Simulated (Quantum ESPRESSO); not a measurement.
## HfO2 (Fm-3m): a worked LO-TO splitting

Wanted: the LO mode of HfO2 (Fm-3m) from the TO mode and the field response.

Calculated with Quantum ESPRESSO 7.5; DFT PBEsol, scalar-relativistic, plane waves, PseudoDojo norm-conserving pseudopotentials.

## (1) Set-up

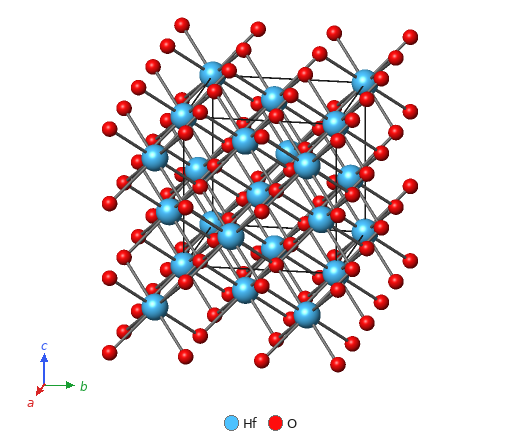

The starting structure, seen slightly off an axis (hafnium blue, oxygen red). 2×1×1 cells are drawn. This picture shows the conventional cell, with its axes. Some periodic images of atoms are drawn too.

This is the cell after its relaxation at this level of theory, not the database cell from which that began.

## (2) What the response run gave

A linear-response run on the relaxed cell, with the response to an electric field; only its zone-centre results are used. Cutoff 92 Ry, k mesh 8×8×8.

Output:

```text
[banners, grids, parts of the stress and lines that vanish by symmetry left out]
Program PHONON v.7.5
     Reading xml data from directory:

[...]
Exchange-correlation= PBESOL
                           (   1   4  10   8   0   0   0)
[...]
kinetic-energy cut-off    =      92.0000  Ry
     charge density cut-off    =     368.0000  Ry
     convergence threshold     =      1.0E-18
[...]
Exchange-correlation= PBESOL
                           (   1   4  10   8   0   0   0)
[...]
q = (   0.0000000   0.0000000   0.0000000 )
     49 Sym.Ops. (with q -> -q+G )
     G cutoff =  839.4368  (  25509 G-vectors)     FFT grid: ( 45, 45, 45)
     number of k points=    29
[...]
Mode symmetry, O_h (m-3m)  point group:
[...]
Dielectric constant
[...]
End of electric fields calculation
          Dielectric constant in cartesian axis
          (       5.229116865      -0.000000000      -0.000000000 )
          (      -0.000000000       5.229116865      -0.000000000 )
          (       0.000000000       0.000000000       5.229116865 )
          Effective charges (d Force / dE) in cartesian axis without acoustic sum rule applied (asr)
           atom    1  Hf    Mean Z*:        5.51916
      Ex  (        5.51916        0.00000        0.00000 )
      Ey  (        0.00000        5.51916       -0.00000 )
      Ez  (        0.00000        0.00000        5.51916 )
           atom    2  O     Mean Z*:       -2.75933
      Ex  (       -2.75933        0.00000        0.00000 )
      Ey  (        0.00000       -2.75933        0.00000 )
      Ez  (        0.00000        0.00000       -2.75933 )
           atom    3  O     Mean Z*:       -2.75933
      Ex  (       -2.75933        0.00000        0.00000 )
      Ey  (        0.00000       -2.75933        0.00000 )
      Ez  (        0.00000        0.00000       -2.75933 )
          Effective charges Sum: Mean:        0.00051
[...]
Effective charges (d Force / dE) in cartesian axis with asr applied:
           atom    1  Hf    Mean Z*:        5.51899
[...]
atom    2  O     Mean Z*:       -2.75950
[...]
atom    3  O     Mean Z*:       -2.75950
[...]
Representation #   1 modes #   1   2   3
[...]
End of self-consistent calculation
     Convergence has been achieved
     Representation #   2 modes #   4   5   6
[...]
End of self-consistent calculation
     Convergence has been achieved
     Representation #   3 modes #   7   8   9
[...]
End of self-consistent calculation
     Convergence has been achieved
[...]
Dielectric constant in cartesian axis
          (       5.229116865      -0.000000000      -0.000000000 )
          (      -0.000000000       5.229116865      -0.000000000 )
          (       0.000000000       0.000000000       5.229116865 )
          Effective charges (d Force / dE) in cartesian axis without acoustic sum rule applied (asr)
           atom    1  Hf    Mean Z*:        5.51916
      Ex  (        5.51916        0.00000        0.00000 )
      Ey  (        0.00000        5.51916       -0.00000 )
      Ez  (        0.00000        0.00000        5.51916 )
           atom    2  O     Mean Z*:       -2.75933
      Ex  (       -2.75933        0.00000        0.00000 )
      Ey  (        0.00000       -2.75933        0.00000 )
      Ez  (        0.00000        0.00000       -2.75933 )
           atom    3  O     Mean Z*:       -2.75933
      Ex  (       -2.75933        0.00000        0.00000 )
      Ey  (        0.00000       -2.75933        0.00000 )
      Ez  (        0.00000        0.00000       -2.75933 )
          Effective charges Sum: Mean:        0.00051
[...]
Effective charges (d Force / dE) in cartesian axis with asr applied:
           atom    1  Hf    Mean Z*:        5.51899
[...]
atom    2  O     Mean Z*:       -2.75950
[...]
atom    3  O     Mean Z*:       -2.75950
[...]
q = (    0.000000000   0.000000000   0.000000000 )
[...]
freq (    1) =      -0.054547 [THz] =      -1.819478 [cm-1]
     freq (    2) =      -0.054547 [THz] =      -1.819478 [cm-1]
     freq (    3) =      -0.054547 [THz] =      -1.819478 [cm-1]
     freq (    4) =       7.103392 [THz] =     236.943642 [cm-1]
     freq (    5) =       7.103392 [THz] =     236.943642 [cm-1]
     freq (    6) =       7.103392 [THz] =     236.943642 [cm-1]
     freq (    7) =      17.560184 [THz] =     585.744693 [cm-1]
     freq (    8) =      17.560184 [THz] =     585.744693 [cm-1]
     freq (    9) =      17.560184 [THz] =     585.744693 [cm-1]
[...]
Mode symmetry, O_h (m-3m)  point group:
     freq (   1-   3) =         -1.8  [cm-1]   --> T_1u G_15  G_4- I
     freq (   4-   6) =        236.9  [cm-1]   --> T_1u G_15  G_4- I
     freq (   7-   9) =        585.7  [cm-1]   --> T_2g G_25' G_5+ R

   JOB DONE.
```

| quantity | value |
| --- | --- |
| cell volume Ω (Å³) | 31.659 |
| mass of Hf (u) | 178.490 |
| mass of O (u) | 15.999 |
| Born charge of Hf, raw (e) | 5.519 |
| Born charge of O, raw (e) | -2.759 |
| ε∞ | 5.229 |
| ω(TO) after the sum rule (cm⁻¹) | 236.9 |

## (3) The calculation

The charges must sum to zero over the cell; taking off their mean, 0.000 e, leaves Z* = 5.519 e on Hf. In the polar mode Hf moves against the two O, so the reduced mass is μ = 178.49 × 32.00 / 210.49 = 27.134 u.

A longitudinal wave builds up a field that adds to the restoring force: ω(LO)² = ω(TO)² + 4π Z*² / (μ Ω ε∞), in Hartree atomic units. With μ = 49462 electron masses and Ω = 213.64 bohr³ the second term is 6.9270e-06 Ha², or 333667 cm⁻² (1 Ha = 219474.6 cm⁻¹).

So ω(LO) = √(56141 + 333667) = 624.3 cm⁻¹, and by the Lyddane-Sachs-Teller relation ε₀ = ε∞ (ω(LO)/ω(TO))² = 36.31.

## (4) Check against the program

The analysis program adds the same non-analytic term to the full matrix, here for q along (1 0 0).

Output:

```text
[banners, grids, parts of the stress and lines that vanish by symmetry left out]
[banner, memory and clock lines left out]
Program DYNMAT v.7.5

     Reading Dynamical Matrix from file g.dyn
     ...Force constants read
     ...epsilon and Z* read

     Polarizability (A^3 units)
     multiply by 0.414988 for Clausius-Mossotti correction
        10.654502   -0.000000    0.000000
        -0.000000   10.654502    0.000000
        -0.000000   -0.000000   10.654502

     IR activities are in (D/A)^2/amu units

# mode   [cm-1]    [THz]      IR
    1      0.00    0.0000    0.0000
    2      0.00    0.0000    0.0000
[...]
8    585.74   17.5601    0.0000
    9    624.34   18.7174   25.8987

[end of the log left out, with the tail of the file of modes that dynmat.x writes under the same name]
```

ε₀ comes from the program's run without a direction of q.

| quantity | by hand | program |
| --- | --- | --- |
| ω(LO) (cm⁻¹) | 624.3 | 624.3 |
| ε₀ | 36.31 | 36.31 |

## (5) Summary of results

```
TO mode                    : 236.9 cm⁻¹
LO mode                    : 624.3 cm⁻¹
static dielectric constant : 36.31
```

What this shows: The LO mode of HfO2 (Fm-3m) lies at 624 cm⁻¹, 387 cm⁻¹ above the TO mode; the formula meets the program within 0.1 cm⁻¹, as it must for a cubic crystal with one polar mode. ω(LO)² − ω(TO)² goes with Z*²/ε∞: an error of 5 % in ε∞ would move the LO mode by 12.9 cm⁻¹, and semilocal functionals tend to overestimate ε∞. These are harmonic values at zero temperature, at the volume of this functional, for the structure held cubic; stability elsewhere in the zone is no part of this calculation.

Measured cost of this study's runs, whether or not they are used above (PBEsol, HfO2, 3 atoms, k-mesh 8×8×8, cutoff 92 Ry), on shared hosts:

| program | run | hardware | runs | wall time |
| --- | --- | --- | --- | --- |
| Quantum ESPRESSO's pw.x | SCF | 4 MPI ranks of Arm Neoverse V1 | 1 | 21 s |
| Quantum ESPRESSO's ph.x | phonons by linear response | 4 MPI ranks of Arm Neoverse V1 | 1 | 5 min |
| Quantum ESPRESSO's dynmat.x | zone-centre modes, IR and Raman | 1 thread of Arm Neoverse V1 | 2 | 0.45 s each |

Each time is that of one step. Some steps read the files of earlier runs, which need not all be listed here.

[Host names and launcher messages were left out of these logs when they were recorded.]

[Logs are printed without paths, hosts, clocks, repeated set-up lines and the standing remarks that a program may print on its own settings, such as how far it seeks lower states.]

[Hosts, paths, dates, database ids (printed as entryN), source tags and the programs' standing remarks are cut or masked in the printed files.]
